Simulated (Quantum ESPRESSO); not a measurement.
# X-ray absorption near the P L₃ edge of SnP

SnP (space group Fm3̄m, No. 225), a = 5.559 Å. Nearest to the absorbing atom are six Sn at 2.78 Å. The P L₃ edge was computed with LDA in Quantum ESPRESSO's XSpectra, from dipole transitions into the empty bands. One of the 8 atoms of the repeated cell carries a core hole, and the excited electron sits in the lowest empty state. The lines are broadened by a Lorentzian of 0.4 eV half width that widens to 1.75 eV at 25 eV.

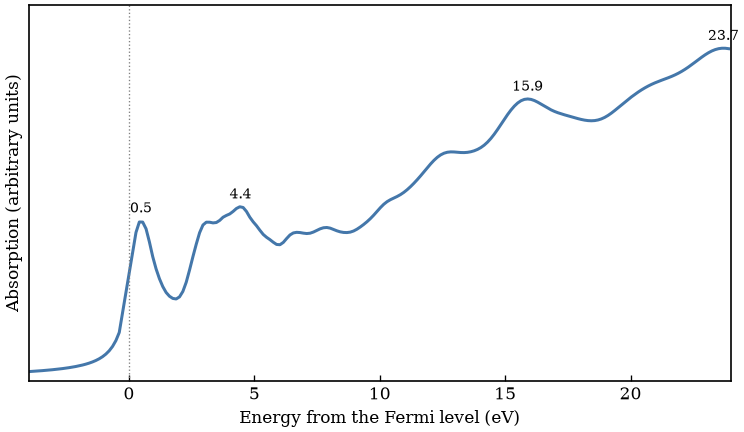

From a 2p level the dipole rule allows empty d and s states of the P atom. The strongest maximum lies 23.7 eV above the Fermi level; further maxima stand at 0.5 eV, 4.4 eV, 7.9 eV and 15.9 eV (48 %, 52 %, 46 % and 85 % of its height). Half of the greatest height is reached at 4.0 eV. Only the L₃ part is shown: the L₂ edge, which overlaps it in a measured spectrum, isn't added. With holes 5.6 Å apart the shape may not be converged with the size of the cell. Whether SnP takes this structure at room conditions isn't tested here.

Run times and hardware (LDA, SnP, cutoff 47 Ry), all on 4 MPI ranks of Intel Xeon Platinum 8259CL at 2.50GHz (Skylake/Cascade Lake), shared host:

| program | run | atoms | k-mesh | core hole | wall time |
| --- | --- | --- | --- | --- | --- |
| Quantum ESPRESSO's pw.x | SCF | 2 | 8×8×8 | – | 9.6 s |
| Quantum ESPRESSO's pw.x | SCF | 8 | 5×5×5 | XCH | 51 s |
| Quantum ESPRESSO's xspectra.x | absorption spectrum | 8 | 6×6×6 | XCH | 18 min |

Each time is that of one step. Some steps read the files of earlier runs, which need not all be listed here.

[This study's Quantum ESPRESSO runs used version 7.5.]
